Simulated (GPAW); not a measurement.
Consider AgClO4 (I-42m).

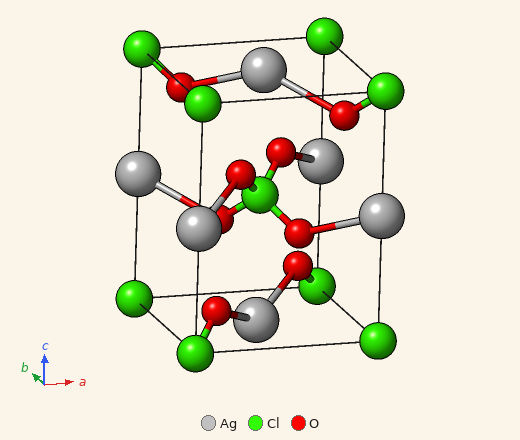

The structure (silver light grey, chlorine green, oxygen red). Bonds to atoms that aren't drawn are left out. Some periodic images of atoms are drawn too.

```xyz
6
Lattice="-2.4880 2.4880 3.3730 2.4880 -2.4880 3.3730 2.4880 2.4880 -3.3730" Properties=species:S:1:pos:R:3 pbc="T T T"
Ag    0.0000    0.0000    3.3730
Cl    0.0000    0.0000    0.0000
O     1.6655   -1.6655    2.5237
O     1.6655    1.6655    4.2223
O    -1.6655    1.6655    2.5237
O     0.8225    0.8225    0.8493
```

Absorber: atom 2, with 4 O at 1.44 Å (tetrahedral, site symmetry -42m). Method: GPAW, LDA, full core hole (charged cell), 12-atom cell with 5.0 Å between holes, 5×5×4 k points, dipole transitions, Gaussian full width 0.9 eV up to 4 eV, rising linearly to 3.5 eV at 25 eV.

Question: Predict the near-edge structure at the Cl K edge.

Main maxima up to 24 eV above the zero (height): 1.5 eV (10.35), 12.1 eV (0.92) and 18.1 eV (0.88). A K edge sees empty p states on the absorber. The total-energy difference plus the lowest empty eigenvalue puts the zero at 2835.71 eV. One term is added: -17.80 eV, since the hole is spin-paired here and a spin-polarised one costs that much less in the free atom (computed apart). The photon energy is then 2817.91 eV. The functional and the charged cell's background leave an error in such absolute values: in the free atom LDA prices this hole 9.7 eV below PBE (computed apart), and PBE is itself good to a few eV.

The Cl K spectrum (energy from the lowest empty level; intensity scaled to a mean of 1 over the first 20 eV; polarised curves are means over the symmetry-equivalent atoms):

```csv
E (eV),isotropic,ε ⊥ c,ε ∥ c
-2.0,0.00,0.00,0.00
-0.5,0.02,0.00,0.05
1.0,5.03,4.89,5.31
2.5,0.83,0.58,1.33
4.0,0.12,0.01,0.35
5.5,0.09,0.06,0.13
7.0,0.12,0.11,0.13
8.5,0.10,0.11,0.09
10.0,0.33,0.29,0.40
11.5,0.86,0.79,1.01
13.0,0.80,0.78,0.84
14.5,0.59,0.58,0.63
16.0,0.74,0.70,0.81
17.5,0.86,0.90,0.77
19.0,0.83,0.89,0.69
20.5,0.61,0.57,0.68
22.0,0.38,0.35,0.44
23.5,0.22,0.22,0.21
25.0,0.18,0.18,0.17
26.5,0.20,0.20,0.19
28.0,0.23,0.25,0.20
29.5,0.25,0.28,0.20
31.0,0.26,0.29,0.21
```

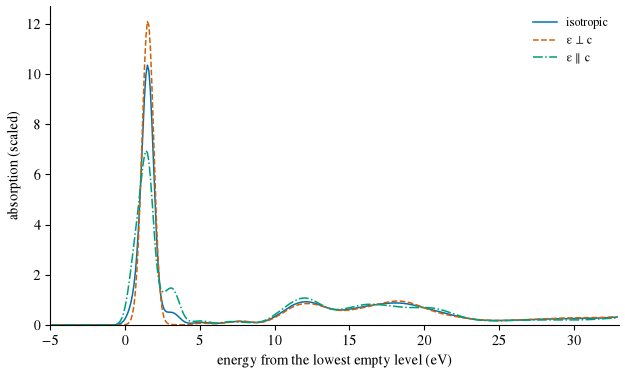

The Cl K edge.

The holes are only 5.0 Å apart, so the shape is probably not converged with cell size; no larger cell was run here. The mesh is coarse (0.25 Å⁻¹ between points), so small maxima may be mesh ripples. The structure is a published determination, not relaxed.

Measured cost of this study's runs, whether or not they are used above (GPAW, AgClO4, cutoff 500 eV), all on 4 MPI ranks of Intel Xeon Platinum 8375C at 2.90GHz (Ice Lake), shared host:

| run | level | atoms | k-mesh | spectrum's k-mesh | empty bands | core hole | wall time |
| --- | --- | --- | --- | --- | --- | --- | --- |
| SCF | LDA | 6 | 7×7×7 | – | – | – | 15 s |
| core-level spectrum | LDA | 6 | 7×7×7 | 6×6×6 | 53 | – | 30 s |
| SCF | LDA | 12 | 4×4×3 | – | – | – | 17 s |
| core-level spectrum | LDA | 12 | 4×4×3 | 5×5×4 | 102 | FCH | 57 s |
| core-level spectrum | LDA | 12 | 4×4×3 | 5×5×4 | 102 | XCH | 52 s |
| SCF | LDA, spin-polarised | 12 | 4×4×3 | – | – | XCH | 33 s |
| core-level spectrum (altered settings) | LDA | 12 | 4×4×3 | 3×3×2 | 102 | FCH | 34 s |

[Banner, clock and machine lines of the logs are left out without a mark of their own.]

[Logs are printed without paths, hosts, clocks, repeated set-up lines and the standing remarks that a program may print on its own settings, such as how far it seeks lower states.]

[Hosts, paths, dates, database ids (printed as entryN), source tags and the programs' standing remarks are cut or masked in the printed files.]

[Lists of maxima count a maximum above −3 eV only where it reaches 4 % of the highest in the window and stands out from its surroundings by 2 % of it (1.5 % where it reaches 55 %); shoulders and weaker maxima are passed over, and of the rest the first, up to two pre-edge ones and the few strongest are named.]
